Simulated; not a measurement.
# Geometry relaxation of YThN$_{2}$

YThN$_{2}$ (4 atoms in the cell), computed with DFT r2SCAN + D4, scalar-relativistic, plane waves, PAW, no spin polarisation.

The structure derives from a Materials Project entry. It belongs to a series of runs on one base structure; here: volume × 1.04. Figures and captions count atoms from 1; the log counts them from 0 in places.

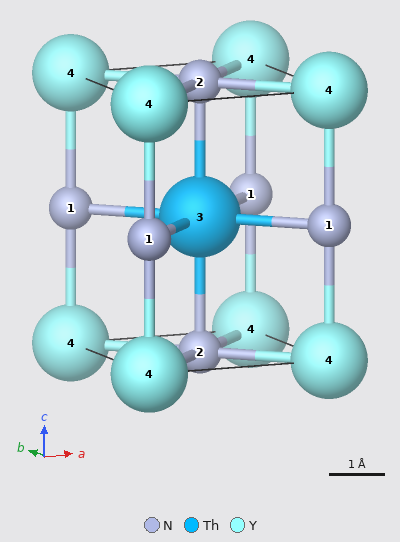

Fig. 1: The input geometry (ball-and-stick view of the cell of the calculation, seen slightly off an axis; atoms are numbered from 1 in the order of the input). Near neighbours in the crystal (not all of them lie inside the picture): N has 4 Th at 2.56 Å and 2 Y at 2.53 Å; N has 2 Th at 2.53 Å and 4 Y at 2.56 Å; Th has 6 N at 2.53 to 2.56 Å; Y has 6 N at 2.53 to 2.56 Å.

Input
```yaml
crystal:
  lattice:
    - [3.6247251423, 0.0, 0.0]
    - [0.0, 3.6247251423, 0.0]
    - [0.0, 0.0, 5.0648405909]
  atoms:
    - { symbol: "N", position: [0.0, 0.0, 0.5] }
    - { symbol: "N", position: [0.5, 0.5, 0.0] }
    - { symbol: Th, position: [0.5, 0.5, 0.5] }
    - { symbol: "Y", position: [0.0, 0.0, 0.0] }
basis:
  ecutwfc: 500
  ecutrho_ratio: 4
kpoints:
  mp_grid: { grid: [6, 6, 6] }
hamiltonian:
  xc: r2scan
  dispersion: d4
scf:
  occupations: { method: gaussian, width: 0.05 }
output:
  forces: true
  stress: true
  eigenvalues: true
relax:
  f_tol: 0.01
  max_steps: 40
  cell: { stress_tol: 0.1, fix: [volume] }
```

Command:
```bash
dft run input.yaml --threads 4 --pin off --max-ram 6144MiB --backend cpu --events-out ev --progress --plain --runs-dir out
```

Log
```
Engine: dft, x86_64-unknown-linux-gnu
Pseudopotentials: kind: paw
Pseudopotential: N, paw, valence charge 5, recommended cutoff 500 eV (meta_gga), N.paw
Pseudopotential: Th, paw, valence charge 12, recommended cutoff 500 eV (meta_gga), Th.paw
Pseudopotential: Y, paw, valence charge 11, recommended cutoff 500 eV (meta_gga), Y.paw
Functional definition: r2SCAN
  parameter k0 = 0.174
  parameter k1 = 0.065
  parameter a1 = 4.9479
  exchange = r2scan_x(k0 = k0, k1 = k1, a1 = a1)
  correlation = r2scan_c
Crystal: 4 atoms, lattice volume = 66.545 Å³
Basis set: ecut = 500 eV, 1715 PW (Γ), exchange–correlation on 108×108×160 points (64 copies of the dense FFT grid, shifted against one another)
Bands: 21, of which v1, the nominal top of the filled ones, is band 17 counted from 1 (16 counted from 0)
Symmetry: 16 space group operations
Space group: P4/mmm (ITA 123), of the structure as read, at distance tolerance 4.1e-5 Å
k-points: 40 of 216
Non-local potential: N, projectors of the file, l = 0: 2, l = 1: 2, l = 2: 1
Non-local potential: Th, projectors of the file, l = 0: 3, l = 1: 2, l = 2: 2, l = 3: 3
Non-local potential: Y, projectors of the file, l = 0: 3, l = 1: 2, l = 2: 2, l = 3: 1
PAW form: soft (Blöchl's): semilocal exchange-correlation on the pseudo side does not see the compensation charge
PAW frozen core: N, regenerated for the run's functional (the file was generated under x = pbe(κ = 0.804, μ = 0.2195149727645171), c = pbe(β = 0.06672455060314922))
PAW frozen core: Th, regenerated for the run's functional (the file was generated under x = pbe(κ = 0.804, μ = 0.2195149727645171), c = pbe(β = 0.06672455060314922))
PAW frozen core: Y, regenerated for the run's functional (the file was generated under x = pbe(κ = 0.804, μ = 0.2195149727645171), c = pbe(β = 0.06672455060314922))
PAW one-centre angular grid: N, 302 points (default); XC on 160 Gauss nodes
PAW one-centre angular grid: Th, 974 points (default); XC on 160 Gauss nodes
PAW one-centre angular grid: Y, 590 points (default); XC on 160 Gauss nodes
Initial density: superposition of atomic densities (neutral atoms: chi_scale 0, normalization atom), corrected by the library's trained network
Initial wavefunctions: pseudopotential atomic-orbital guess
Functional: x = r2scan, c = r2scan; τ floored in thin density (d = 2e-4 eV/Å³)
SCF iter   1: F=—  HF=-17881.530234 eV  |F-HF|=—  |Δ(HF+E_count)|=         —  Δρ=9.79e-3  dr2=9.43e-2  dr2_τ=1.50e-1  ethr=1.77e-3  ⟨swp⟩=5.0  Hψ=3609  notcnv=0
preconditioner: auto → Kerker (q_TF=auto, 2.427 Å⁻¹)  [metal: Δε(μ)=0.026 eV  Ē_g=14.361 eV  σ=0.050 eV  W_gap=0.28  n_scr=14 (ndim 8)  ℏωp=24.5 eV  f_vac=0.000  D(μ)=2.85/eV (n_scr^D=28)]
SCF iter   2: F=—  HF=-17881.662995 eV  |F-HF|=—  |Δ(HF+E_count)|=   1.33e-1  Δρ=5.70e-3  dr2=2.31e-2  dr2_τ=1.16e-3  ethr=2.86e-4  ⟨swp⟩=2.4  Hψ=1800  notcnv=0  defer=18
SCF iter   3: F=—  HF=-17881.659342 eV  |F-HF|=—  |Δ(HF+E_count)|=   3.65e-3  Δρ=1.73e-3  dr2=1.25e-3  dr2_τ=1.03e-4  ethr=6.99e-5  ⟨swp⟩=2.2  Hψ=1266  notcnv=0  defer=18
SCF iter   4: F=—  HF=-17881.659620 eV  |F-HF|=—  |Δ(HF+E_count)|=   2.78e-4  Δρ=7.92e-4  dr2=7.04e-4  dr2_τ=5.19e-5  ethr=3.79e-6  ⟨swp⟩=2.0  Hψ=1154  notcnv=0  defer=18
SCF iter   5: F=—  HF=-17881.659517 eV  |F-HF|=—  |Δ(HF+E_count)|=   1.03e-4  Δρ=1.89e-4  dr2=3.10e-5  dr2_τ=1.93e-6  ethr=2.13e-6  ⟨swp⟩=2.0  Hψ=1137  notcnv=0  defer=18
SCF iter   6: F=—  HF=-17881.659534 eV  |F-HF|=—  |Δ(HF+E_count)|=   1.69e-5  Δρ=9.09e-5  dr2=8.70e-6  dr2_τ=9.18e-7  ethr=9.39e-8  ⟨swp⟩=2.0  Hψ=1199  notcnv=0  defer=17
SCF iter   7: F=—  HF=-17881.659533 eV  |F-HF|=—  |Δ(HF+E_count)|=   7.72e-7  Δρ=2.70e-5  dr2=5.05e-7  dr2_τ=5.01e-8  ethr=2.64e-8  ⟨swp⟩=2.0  Hψ=1129  notcnv=0  defer=17
SCF iter   8: F=-17881.659533 eV  HF=-17881.659533 eV  |F-HF|=3.02e-8  |Δ(HF+E_count)|=   2.13e-7  Δρ=8.66e-6  dr2=8.06e-8  dr2_τ=2.86e-9  ethr=3.03e-10  ⟨swp⟩=8.7  Hψ=3979  notcnv=0
SCF 1 converged in 8 iterations: F = -17881.659533 eV  dr2 = 8.06e-8
  greatest PAW one-centre occupation: 0.996 electrons in one spin orbital (limit 2), on the Y atom at site 3 (counted from 0), in its partial waves of l = 0
relax step   1: F+E_penalty+E_count = -17881.65953324 eV  Δ(F+E_penalty+E_count) = +0.000e0 eV  max|allowed force component| = 6.557e-30 eV/Å  Δτ_max = 0.0000 Å  P = -6.508 GPa  Ω = 66.545 Å³  fix = [volume]  reactions: volume -6.508 GPa  (8 SCF iters, dr2 threshold 1.00e-7 eV, accepted)
Initial density: handed on by an earlier stage of this run
Initial wavefunctions: those handed on with the density
iter 1 solved again at ethr=1.13e-7 eV; its pass at ethr=3.10e-3 eV (dr2=3.74e-5 eV) is discarded
SCF iter   1: F=—  HF=-17881.659548 eV  |F-HF|=—  |Δ(HF+E_count)|=         —  Δρ=3.03e-4  dr2=4.46e-5  dr2_τ=4.11e-5  ethr=1.13e-7  ⟨swp⟩=2.1  Hψ=5653  notcnv=0
preconditioner: auto → Kerker (q_TF=auto, 2.427 Å⁻¹)  [metal: Δε(μ)=0.023 eV  Ē_g=14.262 eV  σ=0.050 eV  W_gap=0.25  n_scr=14 (ndim 8)  ℏωp=24.5 eV  f_vac=0.000  D(μ)=2.86/eV (n_scr^D=28)]
SCF iter   2: F=—  HF=-17881.659604 eV  |F-HF|=—  |Δ(HF+E_count)|=   5.61e-5  Δρ=1.91e-4  dr2=1.65e-5  dr2_τ=2.06e-7  ethr=1.13e-7  ⟨swp⟩=2.0  Hψ=1442  notcnv=0
SCF iter   3: F=—  HF=-17881.659600 eV  |F-HF|=—  |Δ(HF+E_count)|=   4.09e-6  Δρ=4.23e-5  dr2=7.89e-7  dr2_τ=6.43e-8  ethr=5.00e-8  ⟨swp⟩=2.4  Hψ=1286  notcnv=0
SCF iter   4: F=—  HF=-17881.659600 eV  |F-HF|=—  |Δ(HF+E_count)|=   3.82e-7  Δρ=2.90e-5  dr2=3.11e-7  dr2_τ=1.34e-8  ethr=2.39e-9  ⟨swp⟩=2.2  Hψ=1163  notcnv=0
SCF iter   5: F=-17881.659600 eV  HF=-17881.659600 eV  |F-HF|=8.85e-9  |Δ(HF+E_count)|=   1.80e-7  Δρ=1.02e-5  dr2=5.91e-8  dr2_τ=4.69e-9  ethr=2.76e-10  ⟨swp⟩=2.5  Hψ=3333  notcnv=0
SCF 2 converged in 5 iterations: F = -17881.659600 eV  dr2 = 5.91e-8
relax step   2: F+E_penalty+E_count = -17881.65960035 eV  Δ(F+E_penalty+E_count) = -6.711e-5 eV  max|allowed force component| = 2.613e-30 eV/Å  Δτ_max = 0.0000 Å  P = -6.498 GPa  Ω = 66.545 Å³  energy of the carried Pulay correction = -1.838e-7 eV  fix = [volume]  reactions: volume -6.498 GPa  (5 SCF iters, dr2 threshold 9.09e-8 eV, accepted)
Initial wavefunctions: pseudopotential atomic-orbital guess (no wavefunctions were taken with the density)
iter 1 solved again at ethr=2.74e-8 eV; its pass at ethr=3.10e-3 eV (dr2=9.05e-6 eV) is discarded
SCF iter   1: F=—  HF=-17881.659590 eV  |F-HF|=—  |Δ(HF+E_count)|=         —  Δρ=1.10e-5  dr2=6.03e-8  dr2_τ=5.46e-9  ethr=2.74e-8  ⟨swp⟩=4.7  Hψ=6498  notcnv=0
preconditioner: auto → Kerker (q_TF=auto, 2.427 Å⁻¹)  [metal: Δε(μ)=0.023 eV  Ē_g=14.262 eV  σ=0.050 eV  W_gap=0.25  n_scr=14 (ndim 8)  ℏωp=24.5 eV  f_vac=0.000  D(μ)=2.87/eV (n_scr^D=28)]
SCF iter   2: F=—  HF=-17881.659591 eV  |F-HF|=—  |Δ(HF+E_count)|=   1.01e-6  Δρ=6.36e-6  dr2=1.86e-8  dr2_τ=1.25e-9  ethr=1.83e-10  ⟨swp⟩=2.1  Hψ=1299  notcnv=0
SCF iter   3: F=—  HF=-17881.659591 eV  |F-HF|=—  |Δ(HF+E_count)|=   7.64e-9  Δρ=2.54e-6  dr2=5.30e-9  dr2_τ=5.35e-10  ethr=5.63e-11  ⟨swp⟩=2.0  Hψ=1311  notcnv=0
SCF iter   4: F=-17881.659591 eV  HF=-17881.659591 eV  |F-HF|=1.09e-11  |Δ(HF+E_count)|=   1.33e-9  Δρ=6.14e-7  dr2=1.47e-10  dr2_τ=8.48e-12  ethr=1.00e-12  ⟨swp⟩=5.3  Hψ=4386  notcnv=0
SCF 3 converged in 4 iterations: F = -17881.659591 eV  dr2 = 1.47e-10
relax step   3: F+E_penalty+E_count = -17881.65959094 eV  Δ(F+E_penalty+E_count) = +9.408e-6 eV  max|allowed force component| = 5.916e-30 eV/Å  Δτ_max = 0.0000 Å  P = -6.498 GPa  Ω = 66.545 Å³  fix = [volume]  reactions: volume -6.498 GPa  stress off target by 2.39e-2 GPa on what of the cell is left free  SCF on the basis re-selected at this cell (its energy is not comparable with the rows above)  (4 SCF iters)
```

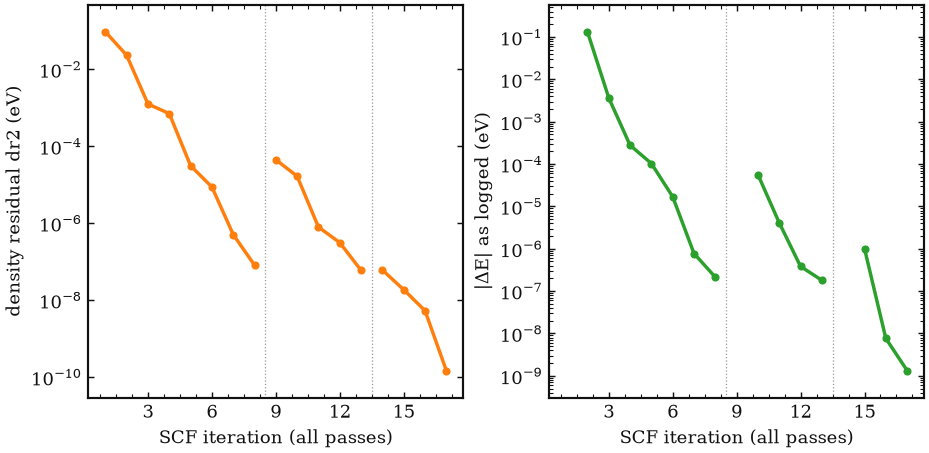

Fig. 2: Convergence of the self-consistent field: density residual dr2 and size of the energy change against the SCF iteration. The dotted lines part the SCF passes of the relaxation: geometry steps, rejected trials and re-solves on a re-selected basis. The passes take 8, 5 and 4 iterations.

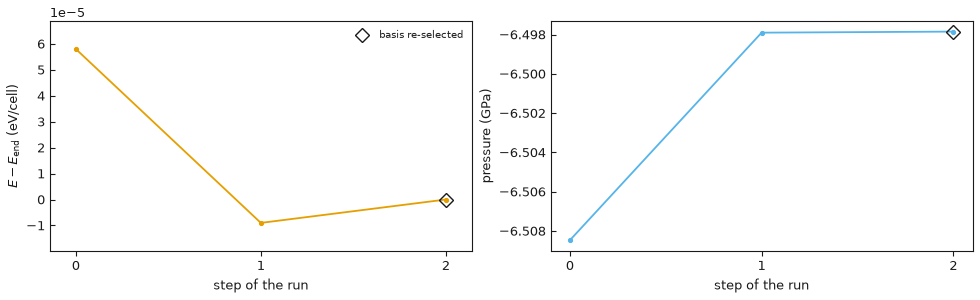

Fig. 3: Progress of the relaxation, step by step (the first geometry is step 0 here and step 1 in the log). No atom moves by more than 0.005 Å relative to the cell. The space group stays P4/mmm (No. 123). After 1 geometry step the energy has fallen by 0.1 meV per cell of the calculation. All forces vanish by symmetry, so only the cell relaxes. The pressure goes from −6.51 to −6.50 GPa. A last SCF at the same geometry on a re-selected plane-wave basis shifts the energy by +0.0 meV per cell of the calculation. (Atoms are counted from 1 in the order of the input.)

```
basis re-selected at this cell: Δ(F+E_penalty+E_count) = +9.408e-6 eV, ΔP = +0.000 GPa vs the last step (what re-selecting the basis moved, of the pressure what is left beyond the Pulay correction that the steps carried, after the strain that the cell walked since its last selection, with what the two solves' SCF thresholds leave and, on support functions, any second-order correction that the steps lacked; it is no measure of the basis error at this ecutwfc). This SCF's stress stands 2.39e-2 GPa from its target on what of the cell is left free (relax.cell.stress_tol is 1.00e-1 GPa) and its largest allowed force component is 5.92e-30 eV/Å (relax.f_tol is 1.00e-2 eV/Å): within both
SCF converged after 4 iterations
Free energy (F): -17881.659591 eV
Harris-Foulkes:  -17881.659591 eV  (|F-HF|=1.09e-11)
Internal energy: -17881.656000 eV  (E = F + TS)
E sigma→0 (E₀):  -17881.657795 eV
Entropy (-TS):   -0.003591 eV (-0.898 meV/atom)
Fermi energy:    14.829003 eV
--- Per-component energies (eV) ---
  E_band       = -34.333563
  E_kinetic    = 791.396318
  E_local      = -1053.572954  (includes V_loc(G=0)·N_el)
  E_nonlocal   = 295.055552
  E_hartree    = 310.170053
  E_xc         = -663.087619
  E_vxc        = -590.207463  (∫ρ·V_xc dr)
  E_paw        = -15172.738764  (= ΣΔE_a)
  E_vpaw       = -129.061894  (= ΣTr[D̂ρ^β])
  E_aug_tail   = 0.000037  (compensation charges beyond the density's cutoff)
  E_vtau       = 31.716795  (kinetic-family band-sum trace: ∫τ·v_τ [+ j·A + Jᵃ·Aᵃ] dr)
  E_ewald      = -2388.316428
  E_disp       = -0.496911  (pairwise vdW)
  E_core_change = -0.065283  (= ΣΔE_core)
  E_smearing   = -0.003591  (= −TS)
  E_closure    = 0.000000  (closes the sum)
  Σ components = -17881.659591   (vs F -17881.659591, Δ=0.00e0)
--- Forces (eV/Å), atoms counted from 1 ---
  atom   1  N      0.00000000     0.00000000     0.00000000
  atom   2  N      0.00000000     0.00000000     0.00000000
  atom   3  Th     0.00000000     0.00000000     0.00000000
  atom   4  Y      0.00000000     0.00000000     0.00000000
  max |Σ_I F_I| component: 2.68e-29 eV/Å
--- Stress (GPa, compression-positive) ---
       -6.509824       0.000000       0.000000
        0.000000      -6.509824       0.000000
        0.000000       0.000000      -6.473903
  P = ⅓ Tr σ = -6.4979 GPa (-64.979 kbar)
--- Band table (eV; the first three rows and the last of 40) ---
  k-point 0: bands = ["-29.4757", "-25.5028", "-8.9591", "-8.7297", "-8.7297", "-3.4147", "-2.7811", "-2.7811", "-0.5469", "-0.3530", "11.7957", "12.0721", "12.0721", "12.5281", "12.5281", "12.8584", "12.9496", "16.1382", "16.1382", "16.2877", "16.6429"]
  k-point 1: bands = ["-29.4753", "-25.5032", "-8.9640", "-8.7283", "-8.7283", "-3.6584", "-2.7838", "-2.7838", "-0.4448", "0.0622", "11.3436", "12.0326", "12.0326", "12.1672", "12.4494", "12.4494", "13.0683", "15.6734", "16.4272", "16.4272", "16.9846"]
  k-point 2: bands = ["-29.4745", "-25.5038", "-8.9735", "-8.7254", "-8.7254", "-4.0370", "-2.7893", "-2.7893", "-0.2604", "0.8579", "10.5600", "10.9687", "11.9736", "11.9736", "12.2927", "12.2927", "13.4083", "14.8547", "17.0184", "17.0184", "17.2882"]
  k-point 39: bands = ["-29.4310", "-25.3459", "-8.9904", "-8.9904", "-8.9234", "-3.9223", "-3.9223", "-3.8891", "-0.2592", "1.4286", "10.3778", "10.6387", "11.0131", "11.0131", "12.7589", "12.7589", "15.7467", "15.7467", "17.1318", "17.1318", "17.6658"]
--- Relaxed structure (2 steps of the walk, 2 accepted, 1 SCFs on fresh bases) ---
  F+E_penalty+E_count = -17881.65959094 eV   max|allowed force component| = 5.916e-30 eV/Å   (the final SCF, on the basis selected at the relaxed cell)
  cell:  # Å, volume = 66.5451 Å³
    - [3.627075615899317, 0.0, 0.0]
    - [0.0, 3.627075615899317, 0.0]
    - [0.0, 0.0, 5.058278325319635]
  atoms:
    - { symbol: N, position: [1.4593450181835856e-38, 1.6214944646484286e-39, 0.49999999999999994] }
    - { symbol: N, position: [0.5, 0.5, 0.0] }
    - { symbol: Th, position: [0.5, 0.5, 0.49999999999999994] }
    - { symbol: Y, position: [1.6214944646484286e-39, 1.6214944646484286e-39, 0.0] }
```

Trajectory as extended XYZ (Å, eV, eV/Å), 3 frames, from step=1 to step=3
```
4
Lattice="3.6247 0.0000 0.0000 0.0000 3.6247 0.0000 0.0000 0.0000 5.0648" Properties=species:S:1:pos:R:3:forces:R:3 step=1 energy=-17881.65953 pressure_GPa=-6.51
N     0.0000    0.0000    2.5324    0.0000   0.0000   0.0000
N     1.8124    1.8124    0.0000    0.0000   0.0000   0.0000
Th    1.8124    1.8124    2.5324    0.0000   0.0000   0.0000
Y     0.0000    0.0000    0.0000    0.0000   0.0000   0.0000
4
Lattice="3.6271 0.0000 0.0000 0.0000 3.6271 0.0000 0.0000 0.0000 5.0583" Properties=species:S:1:pos:R:3:forces:R:3 step=2 energy=-17881.65960 pressure_GPa=-6.50
N     0.0000    0.0000    2.5291    0.0000   0.0000   0.0000
N     1.8135    1.8135    0.0000    0.0000   0.0000   0.0000
Th    1.8135    1.8135    2.5291    0.0000   0.0000   0.0000
Y     0.0000    0.0000    0.0000    0.0000   0.0000   0.0000
4
Lattice="3.6271 0.0000 0.0000 0.0000 3.6271 0.0000 0.0000 0.0000 5.0583" Properties=species:S:1:pos:R:3:forces:R:3 step=3 energy=-17881.65959 pressure_GPa=-6.50
N     0.0000    0.0000    2.5291    0.0000   0.0000   0.0000
N     1.8135    1.8135    0.0000    0.0000   0.0000   0.0000
Th    1.8135    1.8135    2.5291    0.0000   0.0000   0.0000
Y     0.0000    0.0000    0.0000    0.0000   0.0000   0.0000
```

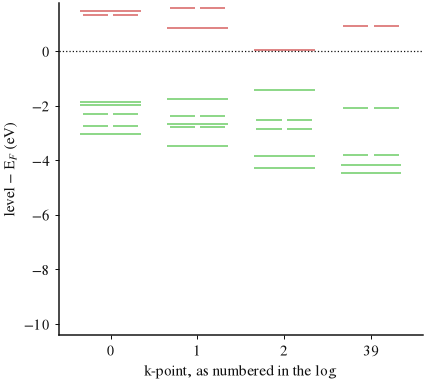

Fig. 4: Kohn–Sham levels near the Fermi level (dotted) at the few k-points that the log prints; levels within 0.02 eV of each other stand side by side. The system is metallic on the full mesh.

Summary

| quantity | value |
| --- | --- |
| outcome | converged |
| space group (tolerance 0.01 Å) | P4/mmm (123) |
| electrons treated | 33 |
| free energy | −17881.6596 eV |
| dispersion energy | −0.4969 eV |
| Fermi energy | 14.829 eV |
| gap on the k-point mesh | none (metallic) |
| pressure | −6.50 GPa |
| final volume | 66.55 Å³ |
| largest force (length of the vector) at the end | under 0.001 eV/Å |
| final cell | a = 3.627 Å, b = 3.627 Å, c = 5.058 Å, α = 90.00°, β = 90.00°, γ = 90.00° |
| hardware | 4 threads of Intel Xeon @ 2.90GHz (Ice Lake), 16 GiB of memory available, shared host |
| wall time | 5.3 s (CPU time 19 s) |
| peak memory | 0.64 GiB |

Spin–orbit coupling is left out, which matters for Th. The cell holds an odd number of electrons but the run has no spin polarisation, so it comes out as a metal. The cell is under a tension of 6.5 GPa at this level, so it is not at its equilibrium volume.
